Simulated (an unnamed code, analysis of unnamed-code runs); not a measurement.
# K2Se(111): segregation of V_Se, part 2 of 2

Question: does neutral V_Se prefer the (111) surface of K2Se or the inside, and by how much? The same defect is put at one site in each of several layers from the top towards the middle of one slab. Model: a cell of 36 host atoms with 1 Se taken out.

unnamed code; plane-wave PAW DFT, PBE; a slab with vacuum, neutral defects.

So far. Step 2 (The clean slab): On a dense mesh the slab's energy differs by under 1 meV an atom, so the sampling is kept; the layers are compared at one sampling, where most of this error should cancel, which was not tested. Step 3 (Does the supercell reconstruct?): Atoms end at most 0.01 Å from the small cell's positions, so the small cell's structure is at least a local minimum.

**4. The defect, layer by layer**

Level of this step: plane-wave PAW DFT, PBE, periodic cell with vacuum; relaxation of a neutral defect in a slab (unnamed code).

Each layer's defect is relaxed from random displacements, at more than one total moment, because the electrons or holes left behind may pair or not. Layer 1 is shown in full.

File layer1_M0.relax/input.yaml:

```yaml
crystal:
  lattice:
    - [10.849722, 0.0, 0.0]
    - [-5.42486, 9.396134, 0.0]
    - [0.0, 0.0, 24.0]
  atoms:
    - { symbol: K, position: [0.1675507, 0.3343689, 0.45218207] }
    - { symbol: K, position: [0.3345063, 0.16787665, 0.63989916] }
    - { symbol: K, position: [0.00093591, 0.00086083, 0.26599717] }
    - { symbol: K, position: [0.33458177, 0.16813477, 0.35974462] }
    - { symbol: K, position: [0.00100242, 0.00117007, 0.54754461] }
    - { symbol: K, position: [0.1680726, 0.33498954, 0.73353194] }
    - { symbol: Se, position: [0.00114614, 0.00137483, 0.68861688] }
    - { symbol: Se, position: [0.16765529, 0.33440317, 0.31104574] }
    - { symbol: Se, position: [0.33439516, 0.16782485, 0.49980707] }
    - { symbol: K, position: [0.16767151, 0.83448843, 0.45209431] }
    - { symbol: K, position: [0.33454406, 0.668306, 0.63975754] }
    - { symbol: K, position: [0.00135965, 0.50125877, 0.26590506] }
    - { symbol: K, position: [0.33431836, 0.66760752, 0.35978611] }
    - { symbol: K, position: [0.00115723, 0.50132899, 0.54746053] }
    - { symbol: K, position: [0.16768192, 0.83473399, 0.73379736] }
    - { symbol: Se, position: [0.00124501, 0.50158969, 0.68847137] }
    - { symbol: Se, position: [0.16763967, 0.83439993, 0.31113809] }
    - { symbol: Se, position: [0.33441206, 0.66803114, 0.49979455] }
    - { symbol: K, position: [0.66798292, 0.33466758, 0.45213922] }
    - { symbol: K, position: [0.83460969, 0.16802876, 0.64002973] }
    - { symbol: K, position: [0.50076997, 0.00094228, 0.26604961] }
    - { symbol: K, position: [0.8341852, 0.1677488, 0.3596725] }
    - { symbol: K, position: [0.50137737, 0.00137664, 0.5475533] }
    - { symbol: K, position: [0.66786813, 0.33496503, 0.73353281] }
    - { symbol: Se, position: [0.5012557, 0.00142412, 0.68859564] }
    - { symbol: Se, position: [0.66784396, 0.33455078, 0.31112401] }
    - { symbol: Se, position: [0.8344702, 0.16801258, 0.49986001] }
    - { symbol: K, position: [0.66773498, 0.83478799, 0.45211119] }
    - { symbol: K, position: [0.83441152, 0.66802065, 0.6397328] }
    - { symbol: K, position: [0.50121116, 0.50112535, 0.26595231] }
    - { symbol: K, position: [0.83438797, 0.66779947, 0.35978156] }
    - { symbol: K, position: [0.50101206, 0.50110532, 0.54733854] }
    - { symbol: K, position: [0.66763207, 0.83437778, 0.73368571] }
    - { symbol: Se, position: [0.66756047, 0.83437706, 0.3111436] }
    - { symbol: Se, position: [0.83433398, 0.6680546, 0.49979128] }
basis:
  ecutwfc: 420
  xc_grid: 2
hamiltonian:
  xc: pbe
kpoints:
  mp_grid: { grid: [2, 2, 1] }
scf:
  occupations: { method: fermi_dirac, width: 0.01 }
  max_iter: 80
output:
  forces: true
relax:
  f_tol: 0.03
  max_steps: 90
  random_displacement: { amplitude: 0.05, seed: 3438 }
```

Command:

```console
$ dft run input.yaml --threads 4 --pin off --max-ram 18841MiB --backend cpu --events-out ev --progress --plain --runs-dir out
```

Numbers of over 12 decimals in the logs are rounded to 6 here.

Output:

```text
[...]
Crystal: 35 atoms, lattice volume = 2446.691 Å³
Basis set: ecut = 420 eV, 47721 PW (Γ), exchange–correlation on 150×150×324 points (8 copies of the dense FFT grid, shifted against one another)
Bands: 236, of which v1, the nominal top of the filled ones, is band 196 counted from 1 (195 counted from 0)
Symmetry: 1 space group operations
k-points: 4
[...]
SCF iter   1: F=—  HF=-97100.846807 eV  |F-HF|=—  |Δ(HF+E_count)|=         —  Δρ=9.92e-4  dr2=2.55e-1  ethr=1.77e-3  ⟨swp⟩=6.5  Hψ=3940  notcnv=0  defer=77
[...]
SCF iter   6: F=-97100.790165 eV  HF=-97100.790169 eV  |F-HF|=3.95e-6  |Δ(HF+E_count)|=   1.11e-5  Δρ=1.22e-5  dr2=1.22e-5  ethr=5.74e-9  ⟨swp⟩=2.8  Hψ=3072  notcnv=0
SCF 1 converged in 6 iterations: F = -97100.790165 eV  dr2 = 1.22e-5
[...]
relax step   1: F+E_penalty+E_count = -97100.79016484 eV  Δ(F+E_penalty+E_count) = +0.000e0 eV  max|allowed force component| = 2.385e-1 eV/Å  Δτ_max = 0.0000 Å  (6 SCF iters, dr2 threshold 2.25e-5 eV, accepted)
[...]
relax step   2: F+E_penalty+E_count = -97100.92806426 eV  Δ(F+E_penalty+E_count) = -1.379e-1 eV  max|allowed force component| = 1.190e-1 eV/Å  Δτ_max = 0.1029 Å  (6 SCF iters, dr2 threshold 3.56e-6 eV, accepted)
[...]
relax step   4: F+E_penalty+E_count = -97100.98528690 eV  Δ(F+E_penalty+E_count) = -2.458e-3 eV  max|allowed force component| = 7.803e-3 eV/Å  Δτ_max = 0.0300 Å  (7 SCF iters, accepted)
SCF converged after 7 iterations
Free energy (F): -97100.985287 eV
[...]
Internal energy: -97100.985287 eV  (E = F + TS)
E sigma→0 (E₀):  -97100.985287 eV
Fermi energy:    1.924083 eV
[...]
--- Forces (eV/Å), atoms counted from 1 ---
  atom   1  K     -0.00043157     0.00062031    -0.00045542
  atom   2  K     -0.00039176    -0.00202273     0.00030832
  atom   3  K      0.00074818    -0.00063031     0.00075940
  atom   4  K     -0.00042670    -0.00004989     0.00146859
  atom   5  K     -0.00158863     0.00139012     0.00064572
  atom   6  K      0.00031565    -0.00080792     0.00691092
  atom   7  Se     0.00512367    -0.00302722    -0.00120673
  atom   8  Se    -0.00043980    -0.00035613    -0.00194616
  atom   9  Se     0.00096199    -0.00083038    -0.00587356
  atom  10  K     -0.00032504     0.00043619     0.00091857
  atom  11  K     -0.00207960     0.00065395     0.00037174
  atom  12  K      0.00021717     0.00072367     0.00029412
  atom  13  K     -0.00047047     0.00048274     0.00038952
  atom  14  K      0.00026317    -0.00114178     0.00138014
[...]
atom  31  K      0.00041285     0.00022760     0.00161496
  atom  32  K     -0.00013099     0.00067988     0.00104457
  atom  33  K      0.00023225     0.00123076     0.00623328
  atom  34  Se     0.00034547     0.00019122    -0.00144424
  atom  35  Se     0.00107365     0.00001179    -0.00469240
  max |Σ_I F_I| component: 5.39e-5 eV/Å
--- Relaxed structure (4 steps of the walk, 4 accepted, 0 SCFs on fresh bases) ---
  F+E_penalty+E_count = -97100.98528690 eV   max|allowed force component| = 7.803e-3 eV/Å
  atoms:
    - { symbol: K, position: [0.165725, 0.333284, 0.450599] }
    - { symbol: K, position: [0.329679, 0.157938, 0.639647] }
    - { symbol: K, position: [0.001235, 0.000977, 0.264311] }
    - { symbol: K, position: [0.334437, 0.167724, 0.358466] }
    - { symbol: K, position: [0.000147, 0.001896, 0.546549] }
    - { symbol: K, position: [0.152375, 0.326684, 0.741391] }
    - { symbol: Se, position: [0.000769, 0.001406, 0.688437] }
    - { symbol: Se, position: [0.167909, 0.334508, 0.310089] }
    - { symbol: Se, position: [0.334360, 0.167551, 0.499341] }
    - { symbol: K, position: [0.167770, 0.834321, 0.451157] }
    - { symbol: K, position: [0.329658, 0.672682, 0.639667] }
    - { symbol: K, position: [0.001263, 0.501415, 0.264305] }
    - { symbol: K, position: [0.334432, 0.667719, 0.358540] }
    - { symbol: K, position: [0.000163, 0.499178, 0.546543] }
    - { symbol: K, position: [0.167891, 0.834480, 0.739171] }
    - { symbol: Se, position: [0.000795, 0.500302, 0.688520] }
    - { symbol: Se, position: [0.167731, 0.834388, 0.310389] }
    - { symbol: Se, position: [0.334434, 0.667751, 0.499402] }
    - { symbol: K, position: [0.668750, 0.333400, 0.450510] }
    - { symbol: K, position: [0.834525, 0.167780, 0.637942] }
[...]
- { symbol: Se, position: [0.502039, 0.001502, 0.688545] }
    - { symbol: Se, position: [0.667644, 0.334520, 0.309984] }
    - { symbol: Se, position: [0.834427, 0.167778, 0.498161] }
[...]
- { symbol: K, position: [0.844148, 0.672465, 0.639627] }
    - { symbol: K, position: [0.501035, 0.501158, 0.264169] }
    - { symbol: K, position: [0.834368, 0.667752, 0.358438] }
    - { symbol: K, position: [0.501084, 0.500946, 0.540517] }
    - { symbol: K, position: [0.675548, 0.849721, 0.741436] }
    - { symbol: Se, position: [0.667637, 0.834318, 0.310052] }
    - { symbol: Se, position: [0.834503, 0.667733, 0.499300] }
```

Wall time 2.7 min (4 threads of Arm Neoverse V1, shared host); peak memory 8.9 GiB; 10 min of CPU time.

Relaxation path:

```
step  energy less that of the first step (eV)  largest force component (eV/Å)
   1                                   0.0000                          0.2385
   2                                  -0.1379                          0.1190
   3                                  -0.1927                          0.0421
   4                                  -0.1951                          0.0078
```

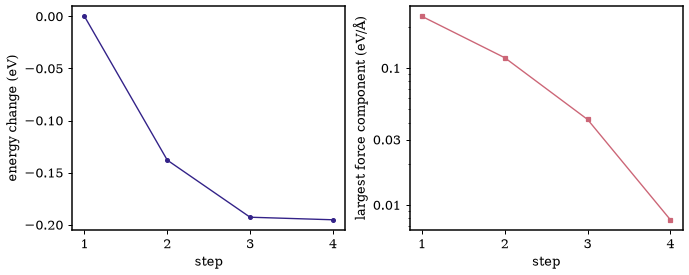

Energy and largest force along the relaxation.

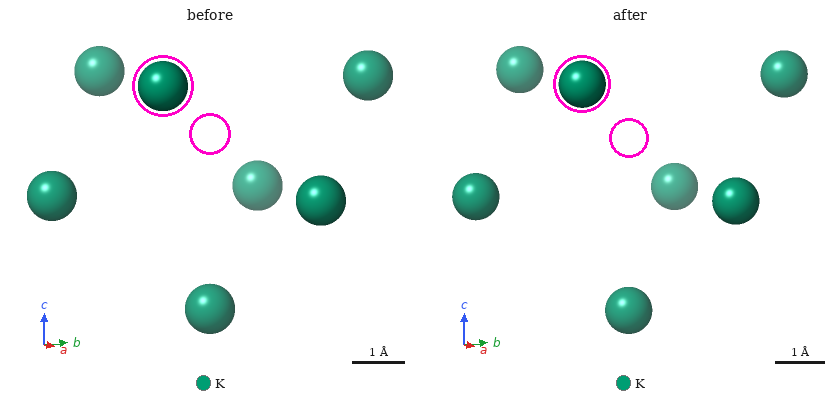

Before and after: the atoms that start within 5 Å of the centre. K24, which moves most, is ringed if it is among them. A ring with no atom in it marks the empty centre. Bonds to atoms that aren't drawn are left out.

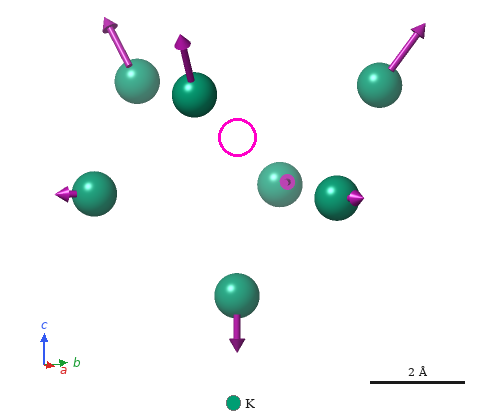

Displacements in the relaxation from the typed sites near the centre, exaggerated, the mean shift taken out; the longest in the cell stands for 0.25 Å. A ring marks the centre wherever it is empty. Bonds to atoms that aren't drawn are left out.

The atoms that moved most (Å, from the sites as typed, ahead of the random displacement, the mean shift of all atoms taken out):

| atom | dx | dy | dz | length |
| --- | --- | --- | --- | --- |
| K24 | 0.127 | -0.076 | 0.198 | 0.247 |
| K6 | -0.126 | -0.076 | 0.195 | 0.244 |
| K33 | 0.001 | 0.146 | 0.192 | 0.241 |
| K32 | 0.000 | 0.000 | -0.158 | 0.158 |
| K15 | 0.002 | -0.001 | 0.135 | 0.135 |
| K2 | 0.000 | -0.092 | 0.000 | 0.092 |
| K29 | 0.080 | 0.044 | 0.003 | 0.091 |
| K11 | -0.078 | 0.043 | 0.004 | 0.089 |

Final coordinates:

```xyz
35
Lattice="10.8497 0.0000 0.0000 -5.4249 9.3961 0.0000 0.0000 0.0000 24.0000" Properties=species:S:1:pos:R:3
K    -0.0099    3.1316   10.8144
K     2.7201    1.4840   15.3515
K     0.0081    0.0092    6.3435
K     2.7187    1.5760    8.6032
K    -0.0087    0.0178   13.1172
K    -0.1190    3.0696   17.7934
Se    0.0007    0.0132   16.5225
Se    0.0071    3.1431    7.4421
Se    2.7188    1.5743   11.9842
K    -2.7058    7.8394   10.8278
K    -0.0725    6.3206   15.3520
K    -2.7064    4.7114    6.3433
K     0.0062    6.2740    8.6050
K    -2.7062    4.6903   13.1170
K    -2.7054    7.8409   17.7401
Se   -2.7054    4.7009   16.5245
Se   -2.7066    7.8400    7.4493
Se    0.0061    6.2743   11.9857
K     5.4471    3.1327   10.8122
K     8.1442    1.5765   15.3106
K     5.4274    0.0086    6.3423
K     8.1425    1.5767    8.5864
K     5.4473    0.0190   13.1172
K     5.5577    3.0697   17.7965
Se    5.4388    0.0141   16.5251
Se    5.4290    3.1432    7.4396
Se    8.1431    1.5765   11.9559
K     2.7189    7.8589   10.8139
K     5.5107    6.3186   15.3511
K     2.7174    4.7090    6.3401
K     5.4302    6.2743    8.6025
K     2.7191    4.7070   12.9724
K     2.7199    7.9841   17.7945
Se    2.7176    7.8394    7.4413
Se    5.4318    6.2741   11.9832
```

Neighbours of the ideal centre at the end:

```
atom  distance (Å)
 K11         3.426
 K29         3.429
  K2         3.433
 K33         3.511
  K6         3.515
 K24         3.520
 K32         3.549
Se25         5.421
Se16         5.423
 Se7         5.423
```

All relaxations:

```csv
layer,depth (Å),moment (μB),outcome,structures computed,largest displacement from the input (Å),time
1,1.09,0,converged,4,0.25,2.7 min
1,1.09,2,converged,6,0.77,12 min
2,5.62,0,converged,3,0.16,2 min
2,5.62,2,converged,3,0.24,6.1 min
```

The relaxation ends 5.6 meV an atom lower than the displaced start, with a largest force component of 0.0078 eV/Å.

**5. Energies and states**

Single points on the relaxed structures give the energies, all at one sampling, and show where the defect's states lie.

File layer1_M0.point.pbe/input.yaml:

```yaml
crystal:
  lattice:
    - [10.849722, 0.0, 0.0]
    - [-5.42486, 9.396134, 0.0]
    - [0.0, 0.0, 24.0]
  atoms:
    - { symbol: K, position: [0.16572544, 0.33328401, 0.4505994] }
    - { symbol: K, position: [0.32967886, 0.15793812, 0.6396474] }
[... 3 atom lines left out ...]
    - { symbol: K, position: [0.15237465, 0.32668355, 0.74139131] }
[... 4 atom lines left out ...]
    - { symbol: K, position: [0.32965826, 0.67268248, 0.63966652] }
[... 12 atom lines left out ...]
    - { symbol: K, position: [0.67559418, 0.32670057, 0.74152261] }
[... 4 atom lines left out ...]
    - { symbol: K, position: [0.84414791, 0.67246531, 0.63962746] }
[... 3 atom lines left out ...]
    - { symbol: K, position: [0.67554846, 0.84972097, 0.74143615] }
[... 1 atom line left out ...]
    - { symbol: Se, position: [0.8345031, 0.66773265, 0.49930021] }
basis:
  ecutwfc: 420
  xc_grid: 2
hamiltonian:
  xc: pbe
kpoints:
  mp_grid: { grid: [2, 2, 1] }
scf:
  occupations: { method: fermi_dirac, width: 0.01 }
  max_iter: 80
output:
  forces: true
  eigenvalues: true
  eigenstates: { localisation: true }
  populations: true
  write_density: true
  write_potential: true
  volumetric_format: npy
checkpoint:
  write: "../layer1_M0.point.pbe.run"
  compress: false
  write_wavefunctions: false
  write_every: 100000
```

Output:

```text
[...]
Crystal: 35 atoms, lattice volume = 2446.691 Å³
Basis set: ecut = 420 eV, 47721 PW (Γ), exchange–correlation on 150×150×324 points (8 copies of the dense FFT grid, shifted against one another)
Bands: 236, of which v1, the nominal top of the filled ones, is band 196 counted from 1 (195 counted from 0)
Symmetry: 1 space group operations
[...]
k-points: 4
[...]
SCF iter   1: F=—  HF=-97101.125492 eV  |F-HF|=—  |Δ(HF+E_count)|=         —  Δρ=1.24e-3  dr2=5.29e-1  ethr=1.77e-3  ⟨swp⟩=6.2  Hψ=3857  notcnv=0  defer=73
[...]
SCF iter   9: F=-97100.985287 eV  HF=-97100.985287 eV  |F-HF|=7.48e-9  |Δ(HF+E_count)|=   1.25e-7  Δρ=4.46e-7  dr2=1.19e-8  ethr=2.55e-11  ⟨swp⟩=26.8  Hψ=8203  notcnv=0
SCF 1 converged in 9 iterations: F = -97100.985287 eV  dr2 = 1.19e-8
[...]
WARN: The output density's exchange-correlation potential varies sharply where the density is thin. Do not read a vacuum level from v_tot or v_xc, or from such a field of the output density. [...]
SCF converged after 9 iterations
Free energy (F): -97100.985287 eV
[...]
Internal energy: -97100.985287 eV  (E = F + TS)
E sigma→0 (E₀):  -97100.985287 eV
Fermi energy:    1.924081 eV
[...]
--- Forces (eV/Å), atoms counted from 1 ---
  atom   1  K     -0.00042988     0.00062261    -0.00044435
  atom   2  K     -0.00039104    -0.00201901     0.00032095
  [... 3 atoms left out ...]
  atom   6  K      0.00031606    -0.00080988     0.00690810
  atom   7  Se     0.00510832    -0.00301928    -0.00120008
  [... 3 atoms left out ...]
  atom  11  K     -0.00207633     0.00065230     0.00038335
  [... 4 atoms left out ...]
  atom  16  Se    -0.00057179     0.00646080    -0.00308906
  [... 7 atoms left out ...]
  atom  24  K      0.00064692    -0.00042845     0.00574735
  atom  25  Se    -0.00572604    -0.00326696    -0.00323839
  [... 3 atoms left out ...]
  atom  29  K      0.00223554     0.00187750     0.00083836
  [... 2 atoms left out ...]
  atom  32  K     -0.00013078     0.00067989     0.00104687
  atom  33  K      0.00023326     0.00123176     0.00622959
  [... 2 atoms left out ...]
  max |Σ_I F_I| component: 4.79e-5 eV/Å
--- Band table (eV) ---
[...]
[... further k-points left out ...]
--- Löwdin populations: 35 sites ---
  site symbol       q [e]
     0      K      8.3219
     1      K      8.4092
  [... 3 atoms left out ...]
     5      K      8.5130
     6     Se     17.2705
  [... 3 atoms left out ...]
    10      K      8.4091
  [... 4 atoms left out ...]
    15     Se     17.2705
  [... 7 atoms left out ...]
    23      K      8.5131
    24     Se     17.2705
  [... 3 atoms left out ...]
    28      K      8.4093
  [... 2 atoms left out ...]
    31      K      8.4056
    32      K      8.5132
  [... 2 atoms left out ...]
  spilling = 0.004624 (of n_electrons = 392.000000)
```

Elapsed: 89 s, on 4 threads; peak memory 9.1 GiB.

From eigenstates.tsv, first k-point; energies on the run's zero. The participation number counts the atoms that a state is spread over, of 35; bands count from 0.

```
spin  band  energy (eV)  occupation  participation  largest share on  share
both   190       -0.078        2.00            4.4              Se26   0.29
both   191       -0.077        2.00            4.4              Se17   0.31
both   192       -0.077        2.00            4.5              Se26   0.31
both   193       -0.072        2.00            5.9               Se8   0.31
both   194       -0.071        2.00            5.9              Se26   0.33
both   195        1.342        2.00            9.9                K6   0.15
both   196        2.092        0.00           13.2                K3   0.13
both   197        2.455        0.00           10.5               K24   0.15
both   198        2.877        0.00           22.9                K6   0.08
both   199        3.197        0.00           19.5               K24   0.11
both   200        3.198        0.00           19.5               K11   0.09
```

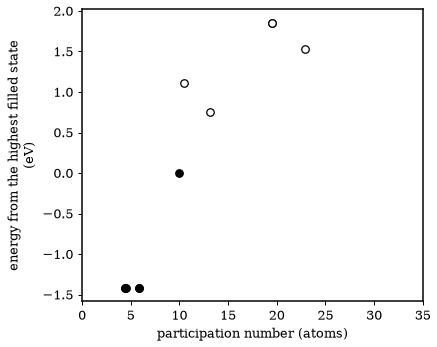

States next to the filling edge at the first k-point: energy against spread. Filled marks are occupied, open marks empty.

Under PBE, periodic cell with vacuum at the first k-point of a 2×2×1 Γ-centred mesh, the highest filled state is spread over 10 of 35 atoms, and the lowest empty one, 0.75 eV above it, is spread over 13 of 35 atoms.

Valence electrons by atom (Löwdin), nearest atoms first, with the excess over far atoms of the same element, which can also hold differences between inequivalent host sites (the log counts sites from 0):

| atom | distance from the centre (Å) | electrons | excess |
| --- | --- | --- | --- |
| K11 | 3.43 | 8.409 | 0.105 |
| K29 | 3.43 | 8.409 | 0.105 |
| K2 | 3.43 | 8.409 | 0.105 |
| K33 | 3.51 | 8.513 | 0.209 |
| K6 | 3.52 | 8.513 | 0.209 |
| K24 | 3.52 | 8.513 | 0.209 |
| K32 | 3.55 | 8.406 | 0.101 |
| Se25 | 5.42 | 17.270 | 0.017 |

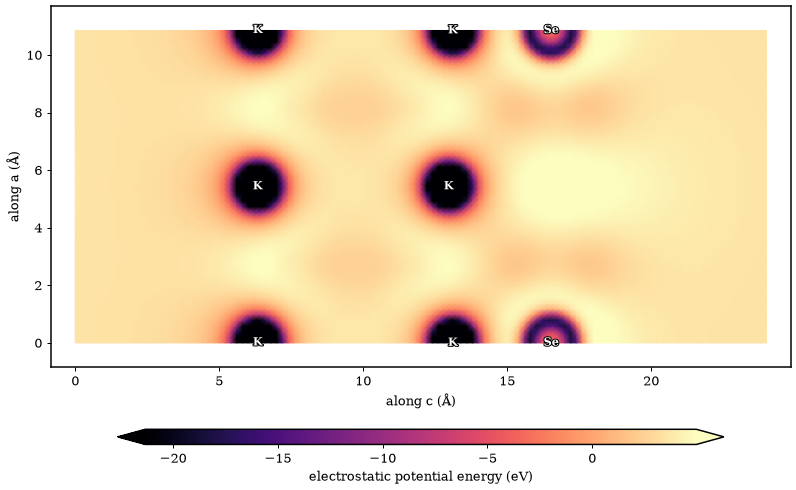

Electrostatic potential energy in the ca plane at fractional y = 0.501, through the centre, with atoms of K and Se within 0.45 Å of it. With pseudopotentials it is smooth inside the atoms' cores, unlike the true potential.

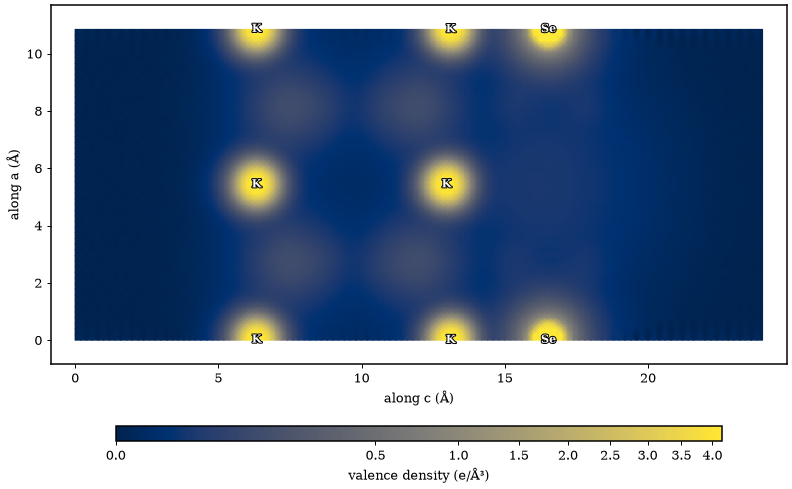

Valence density in the ca plane at fractional y = 0.501, through the centre, with atoms of K and Se within 0.45 Å of it. It is the smooth field of the valence electrons, not physical close to the nuclei. The colour scale is stretched toward low values.

Against the clean slab and Se (trigonal (grey) selenium):

```
layer  depth (Å)  total moment (μB)  formation energy (eV)  against the deepest layer (eV)
    1       1.09                  0                   3.63                           -0.25
    1       1.09                  2                   4.01                            0.13
    2       5.62                  0                   3.88                            0.00
    2       5.62                  2                   4.37                            0.49
```

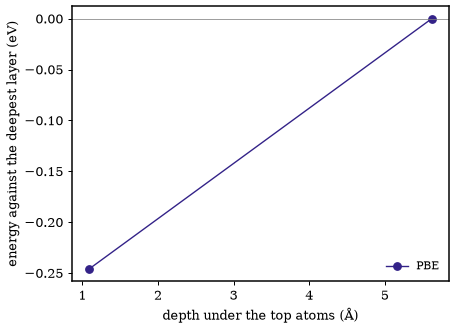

Lowest energy of the defect in each layer, against the deepest one.

**6. Summary of results**

```json
{
 "highest less deepest of the layers obtained (PBE)": "-0.25 eV",
 "layer of the lowest energy (PBE)": "1"
}
```

Under PBE V_Se is 0.25 eV lower in layer 1 than in layer 2, 5.6 Å down, so it segregates to the surface. At 600 K the Boltzmann factor between the best layer and the deepest is about 116 a site, entropy of vibration left out. The clean slab's gap at this sampling is 1.98 eV. Limits: neutral states alone; one site a layer, which need not be the same crystallographic site in every layer, at most four layers; one defect on one side of the slab, 10.8 Å from its images and with no dipole correction; the deepest layer of so thin a slab is not yet bulk, and the thickness was not varied; the in-plane lattice is the database's, not relaxed here; no adsorbates, no temperature.

[Logs are printed without paths, hosts, clocks, repeated set-up lines and the standing remarks that a program may print on its own settings, such as how far it seeks lower states.]

[Hosts, paths, dates, database ids (printed as entryN), source tags and the programs' standing remarks are cut or masked in the printed files.]

[Maps of the electrostatic potential energy from the unnamed code leave out the sawtooth potential of an applied field or a dipole correction, so their vacuum need not be flat.]
